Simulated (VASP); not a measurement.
# Which native defect does ZrSi2 form most easily?, part 5 of 7

Aim: formation energies of the vacancies and antisites of ZrSi2, in the two limits of its composition. The start is a cell from a database of measured crystal structures.

VASP 6.6.1, plane waves and PAW; the level of theory is named at each step.

So far, formation energy of the neutral defect (eV): step 7 (this defect's formation energies, 35 atoms, defect vacancy …) 3.77.

The database entry behind the starting cell differs from later determinations by our own check (a about 0.3 % long), so it need not match the best structure at ambient conditions.

## Step 8: The defect cell, 35 atoms, defect Si vacancy

This step: PBEsol; plane waves and PAW (Zr_sv, Si) (VASP 6.6.1).

System of this step: Zr12Si23. The cell holds 35 atoms: 12 Zr and 23 Si. Its edges and angles: a = 8.347 Å, b = 8.347 Å, c = 11.090 Å, α = 77.2°, β = 77.2°, γ = 121.4°. It derives from ZrSi2. Nearest the centre at fractional (0.875, 0.375, 0.125): Si18 at 2.59 Å, Si20 at 2.59 Å, Si23 at 2.59 Å, Si19 at 2.59 Å, Zr9 at 2.80 Å, Zr7 at 2.80 Å, Zr6 at 2.80 Å, Zr3 at 2.80 Å.

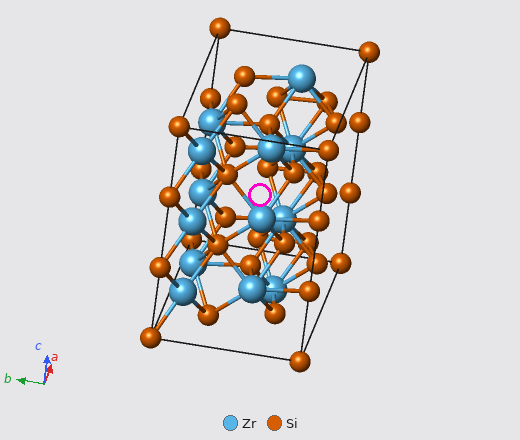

The cell of this step (zirconium blue, silicon orange). A ring marks the centre wherever it is empty. Bonds to atoms that aren't drawn are left out. Some periodic images of atoms are drawn too.

Contents of INCAR:

```
SYSTEM = Zr12Si23
PREC = Normal
ENCUT = 300
EDIFF = 1E-05
NELM = 120
ISMEAR = 1
SIGMA = 0.2
LREAL = Auto
ALGO = Fast
GGA = PS
NBANDS = 144
LASPH = .TRUE.
LORBIT = 11
LWAVE = .FALSE.
LCHARG = .TRUE.
KPAR = 4
NCORE = 2
IBRION = 2
NSW = 50
ISIF = 2
EDIFFG = -0.03
POTIM = 0.4
MAXMIX = 40
ISYM = 2
```

Contents of POSCAR:

```
Zr12Si23
1.0
    1.8482879601      7.2805374917      3.6397179710
    1.8482879601     -7.2805374917      3.6397179710
   11.0897277606      0.0000000000      0.0000000000
Zr Si
12 23
Direct
    0.5202445900      0.7297554100      0.1250000000
    0.5202445900      0.7297554100      0.4583333300
    0.0202445900      0.2297554100      0.2916666700
    0.5202445900      0.7297554100      0.7916666700
    0.0202445900      0.2297554100      0.6250000000
    0.0202445900      0.2297554100      0.9583333300
    0.9797554100      0.7702445900      0.0416666700
    0.9797554100      0.7702445900      0.3750000000
    0.4797554100      0.2702445900      0.2083333300
    0.9797554100      0.7702445900      0.7083333300
    0.4797554100      0.2702445900      0.5416666700
    0.4797554100      0.2702445900      0.8750000000
    0.8754521400      0.3745478600      0.4583333300
    0.3754521400      0.8745478600      0.2916666700
    0.8754521400      0.3745478600      0.7916666700
    0.3754521400      0.8745478600      0.6250000000
    0.3754521400      0.8745478600      0.9583333300
    0.6245478600      0.1254521400      0.0416666700
    0.6245478600      0.1254521400      0.3750000000
    0.1245478600      0.6254521400      0.2083333300
    0.6245478600      0.1254521400      0.7083333300
    0.1245478600      0.6254521400      0.5416666700
    0.1245478600      0.6254521400      0.8750000000
    0.1787955600      0.0712044400      0.1250000000
    0.1787955600      0.0712044400      0.4583333300
    0.6787955600      0.5712044400      0.2916666700
    0.1787955600      0.0712044400      0.7916666700
    0.6787955600      0.5712044400      0.6250000000
    0.6787955600      0.5712044400      0.9583333300
    0.3212044400      0.4287955600      0.0416666700
    0.3212044400      0.4287955600      0.3750000000
    0.8212044400      0.9287955600      0.2083333300
    0.3212044400      0.4287955600      0.7083333300
    0.8212044400      0.9287955600      0.5416666700
    0.8212044400      0.9287955600      0.8750000000
```

Contents of KPOINTS:

```
Automatic mesh
0
Gamma
4 4 3
0 0 0
```

The projector-augmented-wave data sets are Zr_sv and Si (PBE family, release 64).

Run with:

```bash
> mpirun -np 8 vasp_std
```

What it wrote:

```text
[... set-up lines as in an earlier step ...]
 entering main loop
       N       E                     dE             d eps       ncg     rms          rms(c)
DAV:   1     0.134190187931E+04    0.13419E+04   -0.83492E+04  4976   0.102E+03
DAV:   2    -0.128776469965E+03   -0.14707E+04   -0.14197E+04  5672   0.318E+02
DAV:   3    -0.260926595545E+03   -0.13215E+03   -0.13016E+03  6992   0.754E+01
DAV:   4    -0.275558825547E+03   -0.14632E+02   -0.14582E+02  7568   0.212E+01
DAV:   5    -0.276725685037E+03   -0.11669E+01   -0.11664E+01  6784   0.503E+00    0.611E+01
RMM:   6    -0.266407398186E+03    0.10318E+02   -0.28819E+01  5851   0.109E+01    0.276E+01
RMM:   7    -0.267049977617E+03   -0.64258E+00   -0.26053E+01  6188   0.789E+00    0.446E+00
RMM:   8    -0.266418890652E+03    0.63109E+00   -0.34989E+00  5522   0.486E+00    0.392E+00
RMM:   9    -0.266485873870E+03   -0.66983E-01   -0.97214E-01  6668   0.181E+00    0.149E+00
RMM:  10    -0.266482307708E+03    0.35662E-02   -0.45759E-01  6807   0.128E+00    0.767E-01
RMM:  11    -0.266494101445E+03   -0.11794E-01   -0.16088E-01  8200   0.610E-01    0.766E-01
RMM:  12    -0.266491396423E+03    0.27050E-02   -0.63963E-02  7089   0.471E-01    0.362E-01
RMM:  13    -0.266493529793E+03   -0.21334E-02   -0.23194E-02  8058   0.272E-01    0.174E-01
WARNING in EDDRMM: call to ZHEGV failed, returncode =   6  3    119
RMM:  14    -0.266493847366E+03   -0.31757E-03   -0.66929E-03  8585   0.138E-01    0.818E-02
RMM:  15    -0.266494048577E+03   -0.20121E-03   -0.33684E-03  8480   0.917E-02    0.143E-02
RMM:  16    -0.266494192921E+03   -0.14434E-03   -0.14144E-03  8344   0.607E-02    0.151E-02
WARNING in EDDRMM: call to ZHEGV failed, returncode =   8  4     36
RMM:  17    -0.266494261818E+03   -0.68897E-04   -0.63586E-04  8147   0.413E-02    0.175E-02
RMM:  18    -0.266494296635E+03   -0.34817E-04   -0.32154E-04  6802   0.297E-02    0.852E-03
WARNING in EDDRMM: call to ZHEGV failed, returncode =   8  4     16
RMM:  19    -0.266494310516E+03   -0.13881E-04   -0.16419E-04  7186   0.226E-02    0.435E-03
RMM:  20    -0.266494318245E+03   -0.77292E-05   -0.81144E-05  4785   0.164E-02
   1 F= -.26649432E+03 E0= -.26650283E+03  d E =-.266494E+03
 curvature:   0.00 expect dE= 0.000E+00 dE for cont linesearch  0.000E+00
 trial: gam= 0.00000 g(F)=  0.684E-01 g(S)=  0.000E+00 ort = 0.000E+00 (trialstep = 0.100E+01)
 search vector abs. value=  0.684E-01
 bond charge predicted
       N       E                     dE             d eps       ncg     rms          rms(c)
DAV:   1    -0.266521871786E+03   -0.27561E-01   -0.78668E+00  5696   0.874E+00    0.589E-01
RMM:   2    -0.266544730895E+03   -0.22859E-01   -0.24896E-01  5693   0.138E+00    0.379E-01
RMM:   3    -0.266544080659E+03    0.65024E-03   -0.35832E-02  6681   0.468E-01    0.396E-01
RMM:   4    -0.266545337587E+03   -0.12569E-02   -0.11615E-02  8497   0.225E-01    0.465E-01
RMM:   5    -0.266544764089E+03    0.57350E-03   -0.33734E-03  8219   0.122E-01    0.369E-01
RMM:   6    -0.266544927598E+03   -0.16351E-03   -0.39710E-03  8155   0.109E-01    0.323E-01
RMM:   7    -0.266544722903E+03    0.20470E-03   -0.10146E-03  7845   0.762E-02    0.232E-01
RMM:   8    -0.266544753384E+03   -0.30481E-04   -0.55305E-04  8325   0.467E-02    0.221E-01
RMM:   9    -0.266544792892E+03   -0.39508E-04   -0.24377E-04  8168   0.310E-02    0.235E-01
RMM:  10    -0.266544776662E+03    0.16230E-04   -0.12288E-04  6994   0.234E-02    0.217E-01
RMM:  11    -0.266544763501E+03    0.13160E-04   -0.68493E-05  5177   0.183E-02    0.207E-01
WARNING in EDDRMM: call to ZHEGV failed, returncode =   8  4     35
WARNING in EDDRMM: call to ZHEGV failed, returncode =   6  3    107
RMM:  12    -0.266544755171E+03    0.83300E-05   -0.66840E-05  5088   0.156E-02
   2 F= -.26654476E+03 E0= -.26655360E+03  d E =-.504369E-01
[...]
WARNING in EDDRMM: call to ZHEGV failed, returncode =   6  3    108
[...]
WARNING in EDDRMM: call to ZHEGV failed, returncode =   6  3     85
[...]
WARNING in EDDRMM: call to ZHEGV failed, returncode =   6  3     76
WARNING in EDDRMM: call to ZHEGV failed, returncode =   8  4    120
[...]
WARNING in EDDRMM: call to ZHEGV failed, returncode =   6  3     74
[... from here on, the cycles between the ionic steps are left out ...]
   3 F= -.26655870E+03 E0= -.26656771E+03  d E =-.643784E-01
[...]
WARNING in EDDRMM: call to ZHEGV failed, returncode =   8  4     76
[...]
WARNING in EDDRMM: call to ZHEGV failed, returncode =   6  3    120
   4 F= -.26656704E+03 E0= -.26657604E+03  d E =-.834755E-02
[...]
WARNING in EDDRMM: call to ZHEGV failed, returncode =   6  3    116
   5 F= -.26657069E+03 E0= -.26657964E+03  d E =-.119962E-01
[...]
WARNING in EDDRMM: call to ZHEGV failed, returncode =   8  4     53
   6 F= -.26657378E+03 E0= -.26658269E+03  d E =-.308341E-02
   7 F= -.26657458E+03 E0= -.26658346E+03  d E =-.388517E-02
   8 F= -.26657578E+03 E0= -.26658469E+03  d E =-.120495E-02
 trial-energy change:   -0.001205  1 .order   -0.001194   -0.001711   -0.000678
 step:   2.8368(harm=  2.8368)  dis= 0.00599  next Energy=  -266.575994 (dE=-0.142E-02)
 bond charge predicted
       N       E                     dE             d eps       ncg     rms          rms(c)
DAV:   1    -0.266575796898E+03   -0.16320E-04   -0.66323E-02  5680   0.802E-01    0.597E-02
RMM:   2    -0.266575939159E+03   -0.14226E-03   -0.18597E-03  5972   0.123E-01    0.300E-02
RMM:   3    -0.266575968369E+03   -0.29210E-04   -0.35708E-04  7566   0.408E-02    0.261E-02
RMM:   4    -0.266575979103E+03   -0.10734E-04   -0.11061E-04  6342   0.176E-02    0.246E-02
WARNING in EDDRMM: call to ZHEGV failed, returncode =   8  4    116
RMM:   5    -0.266575978584E+03    0.51914E-06   -0.56630E-06  3468   0.108E-02
   9 F= -.26657598E+03 E0= -.26658490E+03  d E =-.140055E-02
 curvature:  -1.99 expect dE=-0.480E-03 dE for cont linesearch -0.149E-05
 trial: gam= 0.30299 g(F)=  0.242E-03 g(S)=  0.000E+00 ort =-0.324E-04 (trialstep = 0.194E+01)
 search vector abs. value=  0.351E-03
 reached required accuracy - stopping structural energy minimisation
```

Wall time 3.1 min (8 MPI ranks of AMD EPYC 9R45, shared host); peak memory 2.6 GiB; 25 min of CPU time.

From OUTCAR (step 8):

```text
   NELECT =     236.0000    total number of electrons

 E-fermi :   9.6333

 k-point     1 :       0.0000    0.0000    0.0000
  band No.  band energies     occupation
    ...
    114       8.3528      2.00000
    115       8.5514      2.00000
    116       8.9131      2.00000
    117       9.1688      2.00493
    118       9.5840      1.40319
    119       9.8469     -0.06164
    120      10.2083     -0.00037
    121      10.3430     -0.00001
    122      10.6831     -0.00000
    123      10.9445     -0.00000
    ...

  Total       -4.2261951     -3.4562872      0.5309379      0.0000000      0.0000000     -0.1136329
  in kB      -11.5206787     -9.4218970      1.4473455      0.0000000      0.0000000     -0.3097651
  external PRESSURE =      -6.4984101 kB  Pullay stress =       0.0000000 kB

 POSITION                                       TOTAL-FORCE (eV/Angst)
 -----------------------------------------------------------------------------------
      3.69658     -1.51028      4.54965         0.000000     -0.000025      0.000000
      7.39689     -1.51578      4.54054        -0.021625      0.004511     -0.001978
      3.73247     -1.52750      0.90706         0.000420      0.003408     -0.021635
     11.08599     -1.51578      4.55875         0.021625      0.004511      0.001978
      7.39315     -1.53305      0.90993         0.000000      0.004431      0.000000
     11.05384     -1.52750      0.91280        -0.000420      0.003408      0.021635
      3.69422      1.52415      6.40436         0.013469     -0.013999     -0.003905
      7.39993      1.51200      6.37514        -0.002829      0.000570     -0.009539
      3.69894      1.52415      2.69493        -0.013469     -0.013999      0.003905
     11.08350      1.51028      6.36854        -0.010466      0.009102      0.002548
      7.39938      1.51028      2.73075         0.010466      0.009102     -0.002548
     11.08295      1.51200      2.72415         0.002829      0.000570      0.009539
      7.36742      3.63859      4.54415        -0.000782      0.003305      0.002250
      5.51680     -3.62442      4.53134         0.000442     -0.000792     -0.006297
     11.11546      3.63859      4.55515         0.000782      0.003305     -0.002250
      9.24144     -3.63482      4.54965         0.000000     -0.010459      0.000000
     12.96608     -3.62442      4.56796        -0.000442     -0.000792      0.006297
      1.85673      3.63621      2.75013         0.007272     -0.003446      0.002277
      5.53645      3.63412      2.73358         0.005926      0.010160     -0.003432
      3.68814     -3.64433      2.70944        -0.007272     -0.003446     -0.002277
      9.24320      3.63177      2.72330        -0.002394     -0.000194      0.008420
      7.39139     -3.64876      2.73628         0.002394     -0.000194     -0.008420
     11.09814     -3.64642      2.72599        -0.005926      0.010160      0.003432
      1.84829      0.77336      0.90993         0.000000     -0.012813      0.000000
[...]
-----------------------------------------------------------------------------------
    total drift:                                0.000000     -0.017217      0.000000

  FREE ENERGIE OF THE ION-ELECTRON SYSTEM (eV)
  ---------------------------------------------------
  free  energy   TOTEN  =      -266.5759785839 eV

  energy  without entropy=     -266.6027515141  energy(sigma->0) =     -266.58490289

[... 9 parts as in an earlier step ...]

[... 9 further parts left out ...]
```

The steps of the relaxation:

| step | energy less that of the first step (eV) | largest force (eV/Å) |
| --- | --- | --- |
| 1 | 0.0000 | 0.5073 |
| 2 | -0.0504 | 0.2432 |
| 3 | -0.0644 | 0.1622 |
| 4 | -0.0727 | 0.1040 |
| 5 | -0.0764 | 0.0798 |
| 6 | -0.0795 | 0.0587 |
| 7 | -0.0803 | 0.0556 |
| 8 | -0.0815 | 0.0312 |
| 9 | -0.0817 | 0.0222 |

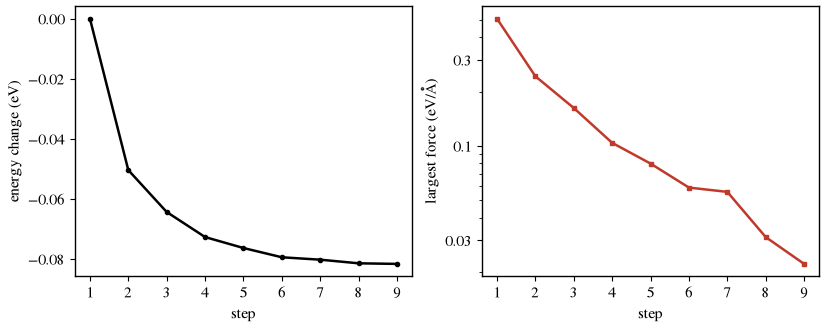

Energy and largest force along the relaxation.

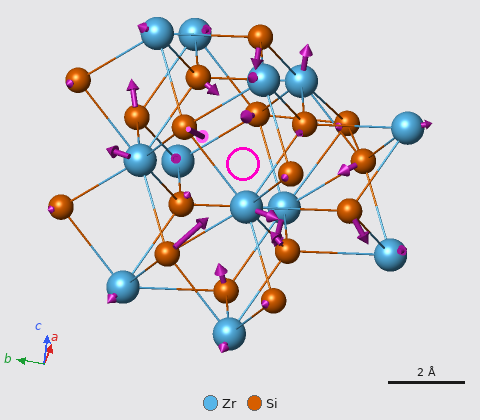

Displacements in the relaxation near the centre, exaggerated; the longest in the cell stands for 0.06 Å. A ring marks the centre wherever it is empty.

The atoms that moved most (Å):

| atom | dx | dy | dz | length |
| --- | --- | --- | --- | --- |
| Si29 | 0.029 | 0.050 | -0.008 | 0.059 |
| Si26 | -0.029 | 0.050 | 0.008 | 0.059 |
| Zr3 | 0.036 | -0.002 | -0.003 | 0.036 |
| Zr6 | -0.036 | -0.002 | 0.003 | 0.036 |
| Zr9 | 0.002 | -0.001 | -0.035 | 0.035 |
| Zr7 | -0.002 | -0.001 | 0.035 | 0.035 |
| Si17 | 0.028 | 0.009 | 0.018 | 0.035 |
| Si14 | -0.028 | 0.009 | -0.018 | 0.035 |

Final coordinates:

```xyz
35
Lattice="1.8483 7.2805 3.6397 1.8483 -7.2805 3.6397 11.0897 0.0000 0.0000" Properties=species:S:1:pos:R:3 pbc="T T T"
Zr    3.6966   -1.5103    4.5496
Zr    7.3969   -1.5158    4.5405
Zr    3.7325   -1.5275    0.9071
Zr   11.0860   -1.5158    4.5588
Zr    7.3932   -1.5331    0.9099
Zr   11.0538   -1.5275    0.9128
Zr    3.6942    1.5241    6.4044
Zr    7.3999    1.5120    6.3751
Zr    3.6989    1.5241    2.6949
Zr   11.0835    1.5103    6.3685
Zr    7.3994    1.5103    2.7308
Zr   11.0830    1.5120    2.7242
Si    7.3674    3.6386    4.5441
Si    5.5168   -3.6244    4.5313
Si   11.1155    3.6386    4.5551
Si    9.2414   -3.6348    4.5496
Si   12.9661   -3.6244    4.5680
Si    1.8567    3.6362    2.7501
Si    5.5364    3.6341    2.7336
Si    3.6881   -3.6443    2.7094
Si    9.2432    3.6318    2.7233
Si    7.3914   -3.6488    2.7363
Si   11.0981   -3.6464    2.7260
Si    1.8483    0.7734    0.9099
Si    5.5450    0.7752    0.9083
Si    5.5158    0.8336    4.5573
Si    9.2413    0.7752    0.9116
Si    9.2414    0.7846    4.5496
Si   12.9671    0.8336    4.5420
Si    1.8546   -0.8120    2.7251
Si    5.5395   -0.7657    2.7379
Si    5.5385   -0.8120    6.3742
Si    9.2401   -0.7930    2.7290
Si    9.2428   -0.7930    6.3703
Si   12.9433   -0.7657    6.3614
```

Numbers from this step:

```yaml
electronic_cycles: 80
electrons: 236
free_energy_toten: -266.5760 eV
energy_at_zero_smearing: -266.5849 eV
fermi_energy: 9.633 eV
```

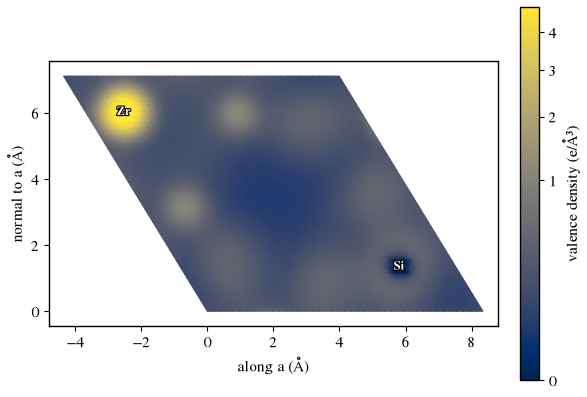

Valence density in the ab plane at fractional z = 0.125, through the centre, with atoms of Zr and Si within 0.45 Å of it. It is the smooth field of the valence electrons, not physical close to the nuclei. The colour scale is stretched toward low values.

The run ended after 9 ionic steps, 0.082 eV below its first step, once the forces on the free atoms met EDIFFG = -0.03.

The 8 first neighbours (Si and Zr) lie 2.70 Å from the site on average (2.59 to 2.80) in the perfect crystal and 2.70 Å on average after the relaxation (+0.2 %, spread from 2.57 to 2.83 Å).

## Step 9: Energies of this defect, 35 atoms, defect vacancy, element Si

This step: point defect, PBEsol; plane waves and PAW (VASP 6.6.1).

This step runs nothing: it gathers the runs above.

Numbers from this step:

```
formation energy of the neutral defect : 1.812 eV
```

Formation energy:

| formation energy (eV) | largest move (Å) |
| --- | --- |
| 1.812 | 0.05859 |

The formation energy is the energy of the relaxed defect cell less that of the perfect cell, with each removed atom booked to its reference and each added atom taken from it.

References, in eV an atom: Si -5.745 (crystal Fd-3m) and Zr -9.078 (crystal P6_3/mmc). They were run at the supercell's cutoff and functional, without U, and count each element from its own phase.

(Continued in part 6 of 7.)

[Lines on the potential files, build, host, timing and source positions are cut from VASP's logs without a mark.]

[Logs are printed without paths, hosts, clocks, repeated set-up lines and the standing remarks that a program may print on its own settings, such as how far it seeks lower states.]

[Hosts, paths, dates, database ids (printed as entryN), source tags and the programs' standing remarks are cut or masked in the printed files.]

[Runs that stopped without an error message from VASP are left out.]

[In band tables of VASP the shares of atoms and orbitals are scaled to a sum of 1 inside the atoms' spheres.]
